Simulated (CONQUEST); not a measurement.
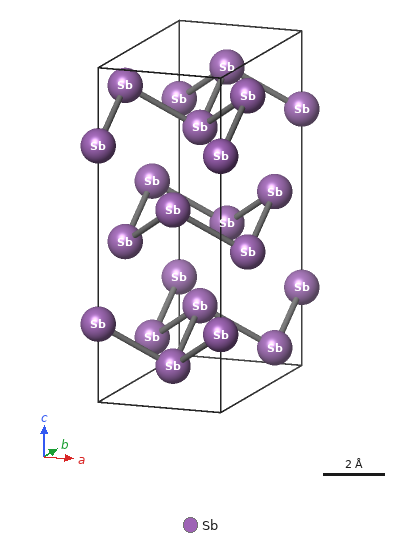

**Figure 1.** The structure (ball-and-stick view of the cell of the calculation, seen slightly off an axis). Near neighbours in the crystal (not all of them lie inside the picture): Sb has 3 Sb at 2.91 Å.

Density-of-states run, with input and output: Sb

The run: density-of-states run of Sb (R-3m, 12 atoms in the cell). Method and program: Kohn-Sham DFT of a periodic cell, AM05, PseudoDojo NC PBEsol, no spin polarisation (CONQUEST 1.3).

The structure derives from an entry of the Crystallography Open Database.

The program's output
```
Simulation cell dimensions:     4.3084 A  x     7.4624 A  x    11.2740 A

      Atomic coordinates (A )
         Atom         X         Y         Z  Species
            1    0.0000    0.0000    4.9745        1
            2    0.0000    4.7006   19.1776        1
            3    0.0000    9.4012   12.0760        1
            4    4.0708    2.3503   12.0760        1
            5    4.0708    7.0509    4.9745        1
            6    4.0708   11.7515   19.1776        1
            7    0.0000    0.0000   16.3303        1
            8    0.0000    4.7006    9.2287        1
            9    0.0000    9.4012    2.1271        1
           10    4.0708    2.3503    2.1271        1
           11    4.0708    7.0509   16.3303        1
           12    4.0708   11.7515    9.2287        1

         Monkhorst-Pack mesh:   3 x   2 x   2 gamma-centred
        This calculation includes non-local pseudopotentials,
         with a maximum core radius of      7.43500937

    Job title: Sb
    Job to be run: static calculation

    Ground state search:
      Support functions represented with PAO basis
      1:1 PAO to SF mapping
      Non-spin-polarised electrons
      Solving for the K matrix using diagonalisation
      Using Fermi-Dirac smearing

    Integration grid size:     60 x  108 x  160

    Integration grid spacing:  0.072 A  x 0.069 A  x 0.070 A

    Number of species:  1
    --------------------------------------------------------
    |   #  mass (au)  Charge (e)  SF Rad (A )  NSF  Label  |
    --------------------------------------------------------
    |   1    121.750      15.000        4.021   18  Sb     |
    --------------------------------------------------------
          SCF tolerance:                 0.00000100
          SCF iterations:               100

    LibXC version:  6. 2. 2
    Using the GGA functional Armiento & Mattsson 05
    Using the GGA functional Armiento & Mattsson 05

           radial cut-off to be used is taken to be max PAO cut-off radius for this species:    7.435009

           greatest ang. mom. for making density from PAOs:  2
    Minimum blocs/proc is    16200. Maximum blocs/proc is    16200
    set_atom_dens: In set_atomic_density, electrons :     180.000000000000
 matrix_size & matrix_size_padH =          216         216

    Screened ion int: energy:    -819.664839285552 Ha

    new_SC_potl: Starting.  Tolerance:  0.10000E-05

    PulayMixSC: Starting Pulay mixing, A_up =  0.500 A_dn =  0.500
    PulayMixSC: Spin non-polarised calculation.
    PulayMixSC: with Kerker preconditioning, q0 =  0.100
          Harris-Foulkes Energy            :     -1088.128403351687439 Ha
          GroundState Energy (E-(1/2)TS)   :     -1088.128563643113921 Ha
          Free Energy (E-TS)               :     -1088.128723934540403 Ha
          DFT Total Energy                 :     -1088.112264788565426 Ha
          Total number of electrons        :       179.999999999994088
    PulayMixSC: Pulay iteration     1 residual:              0.43614E-03
          Harris-Foulkes Energy            :     -1088.118955247884742 Ha
          GroundState Energy (E-(1/2)TS)   :     -1088.119123985193255 Ha
          Free Energy (E-TS)               :     -1088.119292722501768 Ha
          DFT Total Energy                 :     -1088.116128251755072 Ha
          Total number of electrons        :       180.000122545834529
    PulayMixSC: Pulay iteration     2 residual:              0.20241E-03
          Harris-Foulkes Energy            :     -1088.116872548699575 Ha
          GroundState Energy (E-(1/2)TS)   :     -1088.117046361285929 Ha
          Free Energy (E-TS)               :     -1088.117220173872283 Ha
          DFT Total Energy                 :     -1088.116841950170738 Ha
          Total number of electrons        :       180.000228267513251
    PulayMixSC: Pulay iteration     3 residual:              0.35929E-04
          Harris-Foulkes Energy            :     -1088.116855325187771 Ha
          GroundState Energy (E-(1/2)TS)   :     -1088.117027318253804 Ha
          Free Energy (E-TS)               :     -1088.117199311320064 Ha
          DFT Total Energy                 :     -1088.116854797581254 Ha
          Total number of electrons        :       180.000245012436181
    PulayMixSC: Pulay iteration     4 residual:              0.24196E-05
          Harris-Foulkes Energy            :     -1088.116854332545245 Ha
          GroundState Energy (E-(1/2)TS)   :     -1088.117026765431092 Ha
          Free Energy (E-TS)               :     -1088.117199198317167 Ha
          DFT Total Energy                 :     -1088.116854342438728 Ha
          Total number of electrons        :       180.000242534321387
    PulayMixSC: Pulay iteration     5 residual:              0.68339E-06
    PulayMixSC: Reached SCF tolerance of  0.68339E-06 after      5 iterations
      | Number of electrons      =       180.000243
      |* band energy as 2Tr[K.H] =      -167.737635625030379 Ha
      |  screened ion-ion energy =      -819.664839285551579 Ha
      |  Ha correction           =         2.696612799657453 Ha
      |  XC correction           =      -103.410998789172126 Ha
      | GS Energy as E-(1/2)TS   =     -1088.117026765431092 Ha
      | Free Energy as E-TS      =     -1088.117199198317167 Ha
      |* Harris-Foulkes energy   =     -1088.116854332545245 Ha
      |* DFT total energy        =     -1088.116854342438728 Ha
      |  estimated accuracy      =         0.000000009893483 Ha
    get_E_and_F: Change in energy during last step of electronic optimisation:  0.99264E-06

    BIBLIOGRAPHY: Please consider citing the following references in the conquest.bib file

    CONQUEST:         Bowler2002pt, Miyazaki2004, Nakata2020
    Basis:            Bowler2019
    DM:               Bowler:2006xr
    Pseudopotentials: Hamann2013, Bowler2019
    XC references from LibXC:
      R. Armiento and A. E. Mattsson.,  Phys. Rev. B 72, 085108 (2005)
      R. Armiento and A. E. Mattsson.,  Phys. Rev. B 72, 085108 (2005)

    Warnings written to file Conquest_warnings; please check
```

File coords.dat
```
    4.3084000000     0.0000000000     0.0000000000
    0.0000000000     7.4623676990     0.0000000000
    0.0000000000     0.0000000000    11.2740000000
12
  0.0000000000   0.0000000000   2.6323662600 1 T T T
  0.0000000000   2.4874558972  10.1483662638 1 T T T
  0.0000000000   4.9749118018   6.3903662562 1 T T T
  2.1542000000   1.2437279523   6.3903662562 1 T T T
  2.1542000000   3.7311838495   2.6323662600 1 T T T
  2.1542000000   6.2186397467  10.1483662638 1 T T T
  0.0000000000   0.0000000000   8.6416337400 1 T T T
  0.0000000000   2.4874558972   4.8836337438 1 T T T
  0.0000000000   4.9749118018   1.1256337362 1 T T T
  2.1542000000   1.2437279523   1.1256337362 1 T T T
  2.1542000000   3.7311838495   8.6416337400 1 T T T
  2.1542000000   6.2186397467   4.8836337438 1 T T T
```

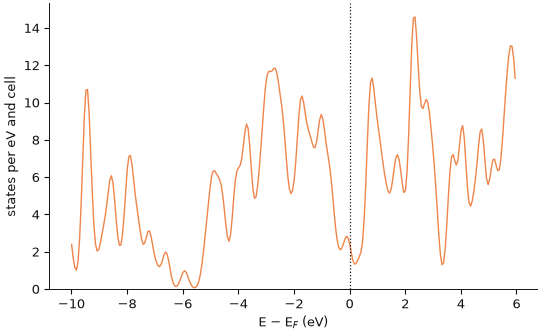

**Figure 2.** Density of states from the levels on the mesh of the run, whose fine structure reflects that mesh, with energies from the Fermi level of the run. At the top of the window the curve may fall because the computed bands end.

This output came from the following input.

Input
```
IO.Title Sb
IO.Coordinates coords.dat
IO.FractionalAtomicCoords F
IO.Iprint 2
IO.Iprint_init 1
General.NumberOfSpecies 1
General.PseudopotentialType hamann
General.DistanceUnits A
General.FunctionalType -120135
General.DifferentFunctional T
AtomMove.TypeOfRun static
AtomMove.FullStress T
Grid.GridCutoff 250
DM.SolutionMethod diagon
Diag.MPMesh T
Diag.GammaCentred T
Diag.MPMeshX 3
Diag.MPMeshY 2
Diag.MPMeshZ 2
Diag.kT 0.00099223
minE.SCTolerance 1e-6
SC.MaxIters 100
IO.AtomChargeOutput T
SC.KerkerPreCondition T
IO.writeDOS T
IO.write_proj_DOS T
%block ChemicalSpeciesLabel
1 121.750 Sb
%endblock
```

Launched with:
```bash
Conquest, then PostProcessCQ with the Process lines added to Conquest_input
```

Key numbers

| quantity | value |
| --- | --- |
| outcome | converged |
| space group (tolerance 0.01 Å) | R-3m (166) |
| electrons treated | 180 |
| free energy | −29609.1774 eV |
| Fermi energy of the self-consistent step | −4.176 eV |
| gap on the k-point mesh | none (metallic) |
| hardware | 1 thread of Intel Xeon (Granite Rapids), 64 GiB of memory available, shared host |
| wall time | 79 s |
| peak memory | 4.6 GiB |

Notes

Settings chosen away from the usual ones: SC.KerkerPreCondition set to T. The settings depart from the standard set-up of this series, which can bear on the numbers. Further notes kept with the run: read_and_write: Functional in input file differs to pseudopotential but proceeding: -120135 -116133. Points of doubt noted for this run: output prints bohr positions as angstrom; potential of other functional.
